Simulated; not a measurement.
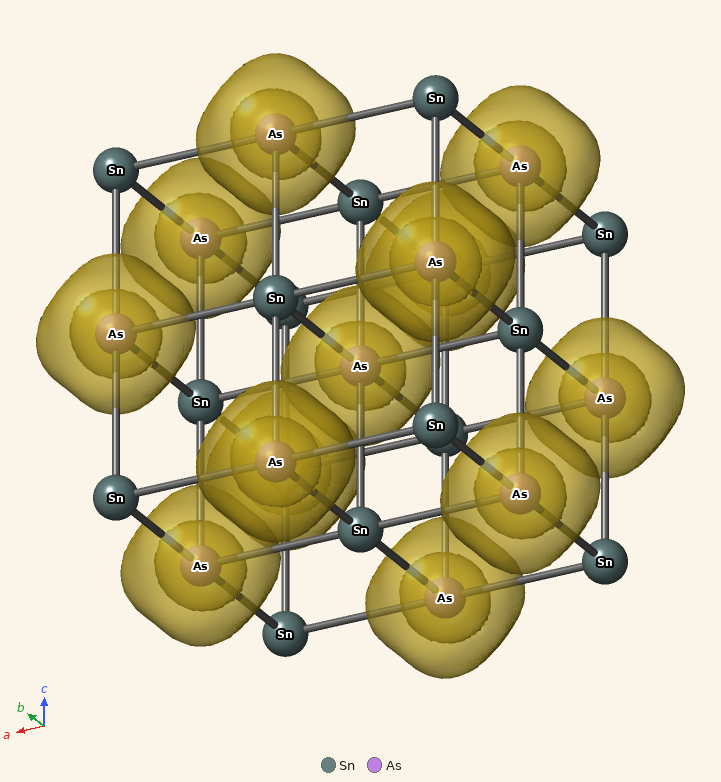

SnAs. Isosurface of the ELF at 0.6 (yellow), seen at an oblique angle. Core shells and regions of very low density are left out. Sticks mark near contacts.

Space group Fm-3m.

Level of theory: Kohn-Sham DFT of a periodic cell, PBEsol, built-in PAW.

Q: Where are the electrons localised?

A: The ELF exceeds this value in four regions wrapped around As (the valence shell of each), counted in one cell of 8 atoms. Regions shared between cells count once. Along the contacts the grid gives the following. Sn–As (2.84 Å): the ELF is about 0.55 at the midpoint.

The PBEsol single point behind this (2 atoms in its input) took 1 s (wall time) on 2 threads of Arm Neoverse V1, with a peak memory of 0.31 GiB. The host was shared, and the program was a development build.
